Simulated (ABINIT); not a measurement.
# Phonon branches of KF

Carobbiite (KF, space group Fm3̄m, No. 225), a = 5.158 Å. Frequencies computed with LDA in ABINIT by density-functional perturbation theory on 4 × 4 × 4 wavevectors, at the computed lattice constants. The density of states is smoothed a little.

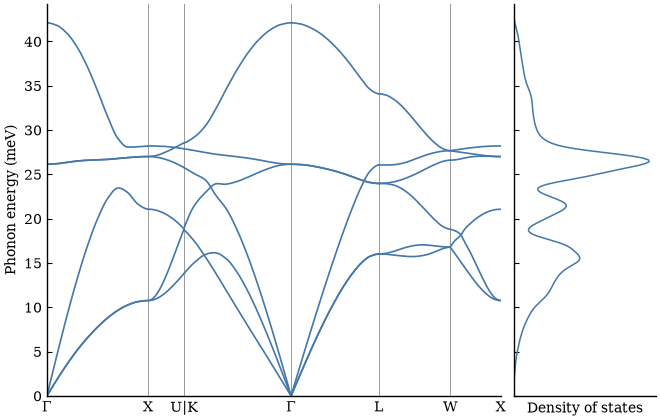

On the lines shown the spectrum ends at 42.1 meV, at Γ. Half of the modes lie below 23.7 meV, and the density of states is highest near 26.4 meV. Along Γ–X, for example, the two lowest branches coincide: they are the transverse acoustic pair, which reaches 10.8 meV at X.

| point | frequencies (meV) |
| --- | --- |
| Γ | 0.0 (3×), 26.1 (2×), 42.1 |
| X | 10.8 (2×), 21.1, 27.0 (2×), 28.2 |
| U, K | 13.8, 18.8, 18.9, 25.8, 27.9, 28.5 |
| L | 16.0 (2×), 24.0 (2×), 26.1, 34.1 |
| W | 16.8 (2×), 18.8, 26.6, 27.7 (2×) |

Measured cost of this study's runs, whether or not they are used above (ABINIT, LDA, KF, 2 atoms, k-mesh 8×8×8, cutoff 34 Ha), on shared hosts:

| run | q-mesh | hardware | wall time |
| --- | --- | --- | --- |
| single point | – | 4 MPI ranks of AMD EPYC 9R45 (Zen 5) | 5.3 s |
| phonons by linear response | 4×4×4 | 4 MPI ranks of AMD EPYC 9R45 (Zen 5) | 21 min |
| phonon dispersion | 4×4×4 | 1 thread of AMD EPYC 9R45 (Zen 5) | 0.8 s |

Each time is that of one step. Some steps read the files of earlier runs, which need not all be listed here.
